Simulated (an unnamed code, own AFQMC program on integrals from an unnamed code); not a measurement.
# AlH3O (singlet): quantum Monte Carlo beside coupled cluster, cc-pVDZ

Aim: compute AlH3O (singlet) with auxiliary-field quantum Monte Carlo on the same integrals as coupled cluster, and set the energies side by side.

The runs use the unnamed code, Gaussian basis, and an in-house AFQMC program on its integrals; all values are calculated; cc-pVDZ, frozen cores.

The runs, in order: PBE (unrestricted); r2SCAN (unrestricted); PBE0 (unrestricted); B3LYP (unrestricted); wB97M-V (unrestricted); B2PLYP (unrestricted); CCSD(T) on RHF; CCSDT(Q) on RHF; CCSD(T) on RHF; CCSD(T) on RHF; PBE (unrestricted); r2SCAN (unrestricted); PBE0 (unrestricted); B3LYP (unrestricted); wB97M-V (unrestricted); B2PLYP (unrestricted); Phaseless AFQMC, CISD trial on RHF; Phaseless AFQMC, single-determinant trial on RHF; Free-projection AFQMC, CISD trial on RHF; Phaseless AFQMC, CISD trial on RHF; UHF.

1 further run of the same task is left out (it didn't finish).

## 1. What is computed

The geometry is a PBE0/def2-TZVP stationary point (not a proven minimum).

5 atoms, charge 0, spin multiplicity 1.

Atoms are counted from 1 here; the program's logs count them from 0.

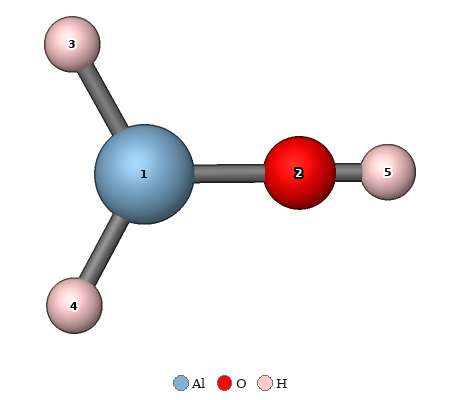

The geometry (aluminium light blue, oxygen red, hydrogen pink); atoms are numbered from 1 in the order of the file.

Coordinates:

```
atom    x (Å)     y (Å)     z (Å)
 Al1  0.00000   0.00000   0.59956
  O2  0.00000   0.00000  -1.05636
  H3  0.00000   1.38685   1.35957
  H4  0.00000  -1.38685   1.35957
  H5  0.00000   0.00000  -2.00059
```

## 2. PBE (unrestricted)

Input file in.yaml:

```yaml
crystal:
  periodic: [false, false, false]
  atoms:
    - {symbol: Al, position_ang: [0.000000, 0.000000, 0.599556]}
    - {symbol: O, position_ang: [0.000000, 0.000000, -1.056365]}
    - {symbol: H, position_ang: [0.000000, 1.386849, 1.359567]}
    - {symbol: H, position_ang: [0.000000, -1.386849, 1.359567]}
    - {symbol: H, position_ang: [0.000000, 0.000000, -2.000590]}
basis:
  gaussian: {orbitals: cc-pVDZ}
magnetization: {spin_polarized: true, initial_magnetization: 0}
hamiltonian: {xc: {name: PBE}}
output: {orbitals: {seedname: orbitals}}
```

The run is started by

```console
$ dft run in.yaml --threads 1 --pin off --events-out ev --progress --plain --max-ram 1843MiB
```

The program printed:

```text
Functional definition: PBE
  name "PBE"
  cite "Perdew, Burke & Ernzerhof, Phys. Rev. Lett. 77, 3865 (1996) doi:10.1103/PhysRevLett.77.3865"
  parent pbe
  parameter kappa = 0.804
  parameter beta = 0.06672455060314922
  exchange = pbe_x(kappa = kappa, mu = beta*pi^2/3)
  correlation = pbe_c(beta = beta)
562 factors; their error is unknown
mean field evaluation 1: about -8680.5373 eV, gradient 4.3e1 eV
mean field evaluation 2: about -8625.5248 eV, gradient 1.1e2 eV
mean field evaluation 4: about -8687.1175 eV, gradient 2.7e0 eV
mean field evaluation 8: about -8687.1460 eV, gradient 1.4e-2 eV
mean field -8687.14596697 eV, -319.2467259270 hartree, gradient 5.0e-5 eV, S^2 0.000000; 0 other end points of the search recorded, 0 dependent functions left out
reference -8687.14600516 eV, -319.2467273307 hartree; 12, 12 occupied and 35, 35 virtual orbitals, 562 factors
Total energy: -8687.14600516 eV, -319.2467273307 hartree
```

Wall time 0.63 s (1 thread of Intel Xeon 6975P-C (Granite Rapids), shared host).

From the report: ⟨S²⟩ of the determinant 0.000 (pure singlet: 0.00).

## 3. r2SCAN (unrestricted)

in.yaml, as its differences from that of step 2:

```diff
@@ -11,3 +11,2 @@
 magnetization: {spin_polarized: true, initial_magnetization: 0}
-hamiltonian: {xc: {name: PBE}}
-output: {orbitals: {seedname: orbitals}}
+hamiltonian: {xc: {name: r2SCAN}}
```

Same command.

The program printed:

```text
Functional definition: r2SCAN
  name "r2SCAN"
  cite "Furness, Kaplan, Ning, Perdew & Sun, J. Phys. Chem. Lett. 11, 8208 (2020) doi:10.1021/acs.jpclett.0c02405"
  cite "Furness, Kaplan, Ning, Perdew & Sun, J. Phys. Chem. Lett. 11, 9248 (2020) doi:10.1021/acs.jpclett.0c03077"
  parent r2scan
  parameter k0 = 0.174
  parameter k1 = 0.065
  parameter a1 = 4.9479
  exchange = r2scan_x(k0 = k0, k1 = k1, a1 = a1)
  correlation = r2scan_c
562 factors; their error is unknown
mean field evaluation 1: about -8686.1012 eV, gradient 3.9e1 eV
mean field evaluation 2: about -8653.8540 eV, gradient 9.1e1 eV
mean field evaluation 4: about -8691.6048 eV, gradient 1.6e0 eV
mean field evaluation 8: about -8691.6212 eV, gradient 4.0e-2 eV
mean field evaluation 16: about -8691.5886 eV, gradient 1.9e-5 eV
mean field -8691.58861671 eV, -319.4099902936 hartree, gradient 1.9e-5 eV, S^2 0.000000; 0 other end points of the search recorded, 0 dependent functions left out
reference -8691.58863203 eV, -319.4099908566 hartree; 12, 12 occupied and 35, 35 virtual orbitals, 562 factors
Total energy: -8691.58863203 eV, -319.4099908566 hartree
```

Run time: 2 s. Hardware: 1 thread of Intel Xeon 6975P-C (Granite Rapids), shared host.

From the report: ⟨S²⟩ of the determinant 0.000 (pure singlet: 0.00).

## 4. PBE0 (unrestricted)

in.yaml, as its differences from that of step 3:

```diff
@@ -11,2 +11,3 @@
 magnetization: {spin_polarized: true, initial_magnetization: 0}
-hamiltonian: {xc: {name: r2SCAN}}
+hamiltonian: {xc: {name: PBE0}}
+output: {orbitals: {seedname: orbitals}}
```

Same command.

The program printed:

```text
Functional definition: PBE0
  name "PBE0"
  cite "Adamo & Barone, J. Chem. Phys. 110, 6158 (1999) doi:10.1063/1.478522"
  cite "Perdew, Burke & Ernzerhof, Phys. Rev. Lett. 77, 3865 (1996) doi:10.1103/PhysRevLett.77.3865"
  parent pbe
  parameter a = 0.25
  parameter kappa = 0.804
  parameter beta = 0.06672455060314922
  exchange = (1 - a)*pbe_x(kappa = kappa, mu = beta*pi^2/3) + a*exact_x
  correlation = pbe_c(beta = beta)
437 factors; integrals over basis functions are off by at most 1.4e-3 eV
mean field evaluation 1: about -8683.2512 eV, gradient 3.7e1 eV
mean field evaluation 2: about -8669.0325 eV, gradient 6.9e1 eV
mean field evaluation 4: about -8687.8908 eV, gradient 6.7e-1 eV
mean field evaluation 8: about -8687.9560 eV, gradient 1.6e-2 eV
mean field evaluation 16: about -8687.9561 eV, gradient 7.0e-6 eV
mean field -8687.95605099 eV, -319.2764959658 hartree, gradient 7.0e-6 eV, S^2 0.000000; 0 other end points of the search recorded, 0 dependent functions left out
reference -8687.95608011 eV, -319.2764970360 hartree; 12, 12 occupied and 35, 35 virtual orbitals, 437 factors
Total energy: -8687.95608011 eV, -319.2764970360 hartree
```

Run time: 1.1 s. Hardware: 1 thread of Intel Xeon 6975P-C (Granite Rapids), shared host.

From the report: ⟨S²⟩ of the determinant 0.000 (pure singlet: 0.00).

## 5. B3LYP (unrestricted)

in.yaml, as its differences from that of step 4:

```diff
@@ -11,3 +11,2 @@
 magnetization: {spin_polarized: true, initial_magnetization: 0}
-hamiltonian: {xc: {name: PBE0}}
-output: {orbitals: {seedname: orbitals}}
+hamiltonian: {xc: {name: B3LYP}}
```

Launched as before.

The program printed, cut to the lines that bear on the results:

```text
Functional definition: B3LYP
  name "B3LYP"
  cite "Stephens, Devlin, Chabalowski & Frisch, J. Phys. Chem. 98, 11623 (1994) doi:10.1021/j100096a001"
  cite "Becke, Phys. Rev. A 38, 3098 (1988) doi:10.1103/PhysRevA.38.3098"
  cite "Lee, Yang & Parr, Phys. Rev. B 37, 785 (1988) doi:10.1103/PhysRevB.37.785"
  cite "Vosko, Wilk & Nusair, Can. J. Phys. 58, 1200 (1980) doi:10.1139/p80-159"
[...]
437 factors; integrals over basis functions are off by at most 1.4e-3 eV
[...]
mean field -8694.10397507 eV, -319.5024280084 hartree, gradient 6.8e-6 eV, S^2 0.000000; 0 other end points of the search recorded, 0 dependent functions left out
reference -8694.10419420 eV, -319.5024360615 hartree; 12, 12 occupied and 35, 35 virtual orbitals, 437 factors
Total energy: -8694.10419420 eV, -319.5024360615 hartree
```

Wall time 1.2 s (1 thread of Intel Xeon 6975P-C (Granite Rapids), shared host).

From the report: ⟨S²⟩ of the determinant 0.000 (pure singlet: 0.00).

## 6. wB97M-V (unrestricted)

in.yaml, as its differences from that of step 5:

```diff
@@ -11,2 +11,3 @@
 magnetization: {spin_polarized: true, initial_magnetization: 0}
-hamiltonian: {xc: {name: B3LYP}}
+hamiltonian: {xc: {name: wB97M-V}}
+output: {orbitals: {seedname: orbitals}}
```

Same command.

The program printed, cut to the lines that bear on the results:

```text
Functional definition: wB97M-V
  name "wB97M-V"
  cite "Mardirossian & Head-Gordon, J. Chem. Phys. 144, 214110 (2016) doi:10.1063/1.4952647"
  cite "Becke, J. Chem. Phys. 107, 8554 (1997) doi:10.1063/1.475007"
  cite "Vydrov & Van Voorhis, J. Chem. Phys. 133, 244103 (2010) doi:10.1063/1.3521275"
  # Of w^i u^j: cxij and so on, Table III.
[...]
  gx(w, u) = 1 - cx + cx01*u + cx10*w
  gss(w, u) = css00 + css04*u^4 + css10*w + css20*w^2 + css43*w^4*u^3
  gos(w, u) = cos00 + cos10*w + (cos20 + cos21*u)*w^2 + (cos60 + cos61*u)*w^6
[...]
      + integral(e_c_pw_mod_opposite_spin*gos(b97_w_opposite, b97_u_opposite)) + vv10(b, c)
437 factors; integrals over basis functions are off by at most 1.4e-3 eV
151 factors; integrals over basis functions are off by at most 1.1e-5 eV
[...]
mean field -8692.12779209 eV, -319.4298046235 hartree, gradient 8.2e-5 eV, S^2 0.000000; 0 other end points of the search recorded, 0 dependent functions left out
reference -8692.12783849 eV, -319.4298063287 hartree; 12, 12 occupied and 35, 35 virtual orbitals, 437 factors
Total energy: -8692.12783849 eV, -319.4298063287 hartree
```

Wall time 4.3 s (1 thread of Intel Xeon 6975P-C (Granite Rapids), shared host).

From the report: ⟨S²⟩ of the determinant 0.000 (pure singlet: 0.00).

## 7. B2PLYP (unrestricted)

in.yaml, as its differences from that of step 6:

```diff
@@ -11,3 +11,3 @@
 magnetization: {spin_polarized: true, initial_magnetization: 0}
-hamiltonian: {xc: {name: wB97M-V}}
-output: {orbitals: {seedname: orbitals}}
+hamiltonian: {xc: {name: B2PLYP}}
+correlation: {electrons: outside_noble_gas}
```

The command is unchanged.

The program printed, cut to the lines that bear on the results:

```text
Functional definition: B2PLYP
  name "B2PLYP"
  cite "Grimme, J. Chem. Phys. 124, 034108 (2006) doi:10.1063/1.2148954"
  cite "Becke, Phys. Rev. A 38, 3098 (1988) doi:10.1103/PhysRevA.38.3098"
  cite "Lee, Yang & Parr, Phys. Rev. B 37, 785 (1988) doi:10.1103/PhysRevB.37.785"
[...]
437 factors; integrals over basis functions are off by at most 1.4e-3 eV
[...]
mean field -8686.02181744 eV, -319.2054141940 hartree, gradient 9.7e-6 eV, S^2 0.000000; 0 other end points of the search recorded, 0 dependent functions left out
6 core orbitals not correlated: weight in the atoms' cores, before any rotation towards them, 1.000 or more for the frozen orbitals, at most 0.000 for the correlated occupied ones
reference -8686.02195615 eV, -319.2054192914 hartree; 6, 6 occupied and 35, 35 virtual orbitals, 437 factors
second order -8.55724510 eV of doubles, -0.00000000 eV of singles
Total energy: -8688.33241233 eV, -319.2903269899 hartree
```

It took 1.3 s on 1 thread of Intel Xeon 6975P-C (Granite Rapids), shared host.

From the report: ⟨S²⟩ of the determinant 0.000 (pure singlet: 0.00).

## 8. CCSD(T) on RHF

in.yaml, as its differences from that of step 7:

```diff
@@ -10,4 +10,3 @@
   gaussian: {orbitals: cc-pVDZ}
-magnetization: {spin_polarized: true, initial_magnetization: 0}
-hamiltonian: {xc: {name: B2PLYP}}
-correlation: {electrons: outside_noble_gas}
+magnetization: {spin_polarized: false}
+correlation: {method: ccsd_t, electrons: outside_noble_gas, hamiltonian_folder: ham}
```

Launched as before.

The program printed, cut to the lines that bear on the results:

```text
Functional definition: HF
  name "HF"
  cite "Fock, Z. Phys. 61, 126 (1930) doi:10.1007/BF01340294"
  parent pbe
[...]
437 factors; integrals over basis functions are off by at most 1.4e-3 eV
[...]
mean field -8668.43404399 eV, -318.5590754410 hartree, gradient 2.3e-6 eV, S^2 0.000000; 0 other end points of the search recorded, 0 dependent functions left out
6 core orbitals not correlated: weight in the atoms' cores, before any rotation towards them, 1.000 or more for the frozen orbitals, at most 0.000 for the correlated occupied ones
reference -8668.43404399 eV, -318.5590754410 hartree; 6, 6 occupied and 35, 35 virtual orbitals, 437 factors
second order -7.03223912 eV of doubles, -0.00000000 eV of singles
cycle   1  -7.33074868 eV  change   -3.0e-1 eV  update   7.0e-2
[...]
cycle   9  -7.60481671 eV  change   -1.1e-5 eV  update   1.1e-5
perturbative correction -0.12865505 eV, -0.0047279858 hartree
Total energy: -8676.16751574 eV, -318.8432752860 hartree
```

Run time: 0.64 s. Hardware: 1 thread of Intel Xeon 6975P-C (Granite Rapids), shared host.

From the report: correlation -7.7335 eV; T1 0.014; largest double amplitude 0.04.

This run also writes the integrals to the folder ham.

## 9. CCSDT(Q) on RHF

in.yaml, as its differences from that of step 8:

```diff
@@ -11,2 +11,2 @@
 magnetization: {spin_polarized: false}
-correlation: {method: ccsd_t, electrons: outside_noble_gas, hamiltonian_folder: ham}
+correlation: {method: ccsdt_q, electrons: outside_noble_gas}
```

Same command.

The program printed, cut to the lines that bear on the results:

```text
Functional definition: HF
  name "HF"
  cite "Fock, Z. Phys. 61, 126 (1930) doi:10.1007/BF01340294"
  parent pbe
[...]
838 factors; integrals over basis functions are off by at most 2.3e-7 eV
[...]
mean field -8668.43418677 eV, -318.5590806881 hartree, gradient 2.4e-6 eV, S^2 0.000000; 0 other end points of the search recorded, 0 dependent functions left out
6 core orbitals not correlated: weight in the atoms' cores, before any rotation towards them, 1.000 or more for the frozen orbitals, at most 0.000 for the correlated occupied ones
reference -8668.43418677 eV, -318.5590806881 hartree; 6, 6 occupied and 35, 35 virtual orbitals, 838 factors
second order -7.03229201 eV of doubles, -0.00000000 eV of singles
cycle   1  -7.33075794 eV  change   -3.0e-1 eV  update   7.6e-2
[...]
cycle  14  -7.74539933 eV  change    7.6e-7 eV  update   5.7e-7
perturbative correction -0.01806116 eV, -0.0006637353 hartree
Total energy: -8676.19764726 eV, -318.8443825987 hartree
```

Wall time 9.5 s (1 thread of Intel Xeon 6975P-C (Granite Rapids), shared host); peak memory 0.25 GiB.

From the report: correlation -7.7635 eV; T1 0.014; largest double amplitude 0.05.

## 10. CCSD(T) on RHF

in.yaml, as its differences from that of step 9:

```diff
@@ -9,4 +9,4 @@
 basis:
-  gaussian: {orbitals: cc-pVDZ}
+  gaussian: {orbitals: def2-TZVPP}
 magnetization: {spin_polarized: false}
-correlation: {method: ccsdt_q, electrons: outside_noble_gas}
+correlation: {method: ccsd_t, electrons: outside_noble_gas}
```

Same command.

The program printed, cut to the lines that bear on the results:

```text
Functional definition: HF
  name "HF"
  cite "Fock, Z. Phys. 61, 126 (1930) doi:10.1007/BF01340294"
  parent pbe
[...]
681 factors; integrals over basis functions are off by at most 1.4e-3 eV
[...]
mean field -8669.81038307 eV, -318.6096549694 hartree, gradient 1.6e-6 eV, S^2 0.000000; 0 other end points of the search recorded, 0 dependent functions left out
6 core orbitals not correlated: weight in the atoms' cores, before any rotation towards them, 1.000 or more for the frozen orbitals, at most 0.000 for the correlated occupied ones
reference -8669.81038307 eV, -318.6096549694 hartree; 6, 6 occupied and 103, 103 virtual orbitals, 681 factors
second order -8.95332329 eV of doubles, -0.00000000 eV of singles
cycle   1  -9.14192141 eV  change   -1.9e-1 eV  update   6.8e-2
[...]
cycle   9  -9.43657617 eV  change   -6.5e-6 eV  update   1.1e-5
perturbative correction -0.27037597 eV, -0.0099361337 hartree
Total energy: -8679.51733521 eV, -318.9663788809 hartree
```

Wall time 4.5 s (1 thread of Intel Xeon 6975P-C (Granite Rapids), shared host); peak memory 0.45 GiB.

From the report: correlation -9.7070 eV; T1 0.011; largest double amplitude 0.03.

## 11. CCSD(T) on RHF

in.yaml, as its differences from that of step 10:

```diff
@@ -9,3 +9,3 @@
 basis:
-  gaussian: {orbitals: def2-TZVPP}
+  gaussian: {orbitals: "def2-QZVPP.json"}
 magnetization: {spin_polarized: false}
```

Launched as before.

The program printed, cut to the lines that bear on the results:

```text
Functional definition: HF
  name "HF"
  cite "Fock, Z. Phys. 61, 126 (1930) doi:10.1007/BF01340294"
  parent pbe
[...]
1289 factors; integrals over basis functions are off by at most 1.2e-3 eV
[...]
mean field -8670.12429270 eV, -318.6211909354 hartree, gradient 1.3e-6 eV, S^2 0.000000; 0 other end points of the search recorded, 0 dependent functions left out
6 core orbitals not correlated: weight in the atoms' cores, before any rotation towards them, 1.000 or more for the frozen orbitals, at most 0.000 for the correlated occupied ones
reference -8670.12429270 eV, -318.6211909354 hartree; 6, 6 occupied and 205, 205 virtual orbitals, 1289 factors
second order -9.68501092 eV of doubles, -0.00000000 eV of singles
cycle   1  -9.75966032 eV  change   -7.5e-2 eV  update   6.7e-2
[...]
cycle   9  -10.06116565 eV  change   -8.8e-6 eV  update   1.3e-5
perturbative correction -0.31827632 eV, -0.0116964390 hartree
Total energy: -8680.50373467 eV, -319.0026283924 hartree
```

It took 95 s on 1 thread of Intel Xeon 6975P-C (Granite Rapids), shared host; peak memory 1.2 GiB.

From the report: correlation -10.3794 eV; T1 0.011; largest double amplitude 0.03.

## 12. PBE (unrestricted)

in.yaml, as its differences from that of step 11:

```diff
@@ -9,4 +9,5 @@
 basis:
-  gaussian: {orbitals: "def2-QZVPP.json"}
-magnetization: {spin_polarized: false}
-correlation: {method: ccsd_t, electrons: outside_noble_gas}
+  gaussian: {orbitals: def2-TZVP}
+magnetization: {spin_polarized: true, initial_magnetization: 0}
+hamiltonian: {xc: {name: PBE}}
+output: {orbitals: {seedname: orbitals}}
```

The command is unchanged.

The program printed:

```text
Functional definition: PBE
  name "PBE"
  cite "Perdew, Burke & Ernzerhof, Phys. Rev. Lett. 77, 3865 (1996) doi:10.1103/PhysRevLett.77.3865"
  parent pbe
  parameter kappa = 0.804
  parameter beta = 0.06672455060314922
  exchange = pbe_x(kappa = kappa, mu = beta*pi^2/3)
  correlation = pbe_c(beta = beta)
542 factors; their error is unknown
mean field evaluation 1: about -8680.7675 eV, gradient 4.9e1 eV
mean field evaluation 2: about -8618.2858 eV, gradient 1.2e2 eV
mean field evaluation 4: about -8688.5918 eV, gradient 3.0e0 eV
mean field evaluation 8: about -8688.6650 eV, gradient 1.2e-2 eV
mean field evaluation 16: about -8688.6595 eV, gradient 2.2e-5 eV
mean field -8688.65950966 eV, -319.3023475950 hartree, gradient 2.2e-5 eV, S^2 0.000000; 0 other end points of the search recorded, 0 dependent functions left out
reference -8688.65954999 eV, -319.3023490770 hartree; 12, 12 occupied and 74, 74 virtual orbitals, 542 factors
Total energy: -8688.65954999 eV, -319.3023490770 hartree
```

Run time: 1.9 s. Hardware: 1 thread of Intel Xeon 6975P-C (Granite Rapids), shared host.

From the report: ⟨S²⟩ of the determinant 0.000 (pure singlet: 0.00).

## 13. r2SCAN (unrestricted)

in.yaml, as its differences from that of step 12:

```diff
@@ -11,3 +11,2 @@
 magnetization: {spin_polarized: true, initial_magnetization: 0}
-hamiltonian: {xc: {name: PBE}}
-output: {orbitals: {seedname: orbitals}}
+hamiltonian: {xc: {name: r2SCAN}}
```

Launched as before.

The program printed:

```text
Functional definition: r2SCAN
  name "r2SCAN"
  cite "Furness, Kaplan, Ning, Perdew & Sun, J. Phys. Chem. Lett. 11, 8208 (2020) doi:10.1021/acs.jpclett.0c02405"
  cite "Furness, Kaplan, Ning, Perdew & Sun, J. Phys. Chem. Lett. 11, 9248 (2020) doi:10.1021/acs.jpclett.0c03077"
  parent r2scan
  parameter k0 = 0.174
  parameter k1 = 0.065
  parameter a1 = 4.9479
  exchange = r2scan_x(k0 = k0, k1 = k1, a1 = a1)
  correlation = r2scan_c
542 factors; their error is unknown
mean field evaluation 1: about -8686.4532 eV, gradient 4.5e1 eV
mean field evaluation 2: about -8648.8677 eV, gradient 9.9e1 eV
mean field evaluation 4: about -8692.9937 eV, gradient 1.9e0 eV
mean field evaluation 8: about -8693.0127 eV, gradient 1.7e-2 eV
mean field evaluation 16: about -8693.0072 eV, gradient 3.0e-5 eV
mean field -8693.00721085 eV, -319.4621226669 hartree, gradient 3.0e-5 eV, S^2 0.000000; 0 other end points of the search recorded, 0 dependent functions left out
reference -8693.00722589 eV, -319.4621232194 hartree; 12, 12 occupied and 74, 74 virtual orbitals, 542 factors
Total energy: -8693.00722589 eV, -319.4621232194 hartree
```

Run time: 3.7 s. Hardware: 1 thread of Intel Xeon 6975P-C (Granite Rapids), shared host.

From the report: ⟨S²⟩ of the determinant 0.000 (pure singlet: 0.00).

## 14. PBE0 (unrestricted)

in.yaml, as its differences from that of step 13:

```diff
@@ -11,2 +11,3 @@
 magnetization: {spin_polarized: true, initial_magnetization: 0}
-hamiltonian: {xc: {name: r2SCAN}}
+hamiltonian: {xc: {name: PBE0}}
+output: {orbitals: {seedname: orbitals}}
```

The command is unchanged.

The program printed:

```text
Functional definition: PBE0
  name "PBE0"
  cite "Adamo & Barone, J. Chem. Phys. 110, 6158 (1999) doi:10.1063/1.478522"
  cite "Perdew, Burke & Ernzerhof, Phys. Rev. Lett. 77, 3865 (1996) doi:10.1103/PhysRevLett.77.3865"
  parent pbe
  parameter a = 0.25
  parameter kappa = 0.804
  parameter beta = 0.06672455060314922
  exchange = (1 - a)*pbe_x(kappa = kappa, mu = beta*pi^2/3) + a*exact_x
  correlation = pbe_c(beta = beta)
562 factors; their error is unknown
mean field evaluation 1: about -8683.8973 eV, gradient 4.1e1 eV
mean field evaluation 2: about -8667.1360 eV, gradient 7.6e1 eV
mean field evaluation 4: about -8689.3441 eV, gradient 8.3e-1 eV
mean field evaluation 8: about -8689.3651 eV, gradient 1.0e-1 eV
mean field -8689.36513678 eV, -319.3282789133 hartree, gradient 4.1e-5 eV, S^2 0.000000; 0 other end points of the search recorded, 0 dependent functions left out
reference -8689.36516668 eV, -319.3282800121 hartree; 12, 12 occupied and 74, 74 virtual orbitals, 562 factors
Total energy: -8689.36516668 eV, -319.3282800121 hartree
```

Wall time 2.1 s (1 thread of Intel Xeon 6975P-C (Granite Rapids), shared host).

From the report: ⟨S²⟩ of the determinant 0.000 (pure singlet: 0.00).

(Continued in part 2 of 2.)
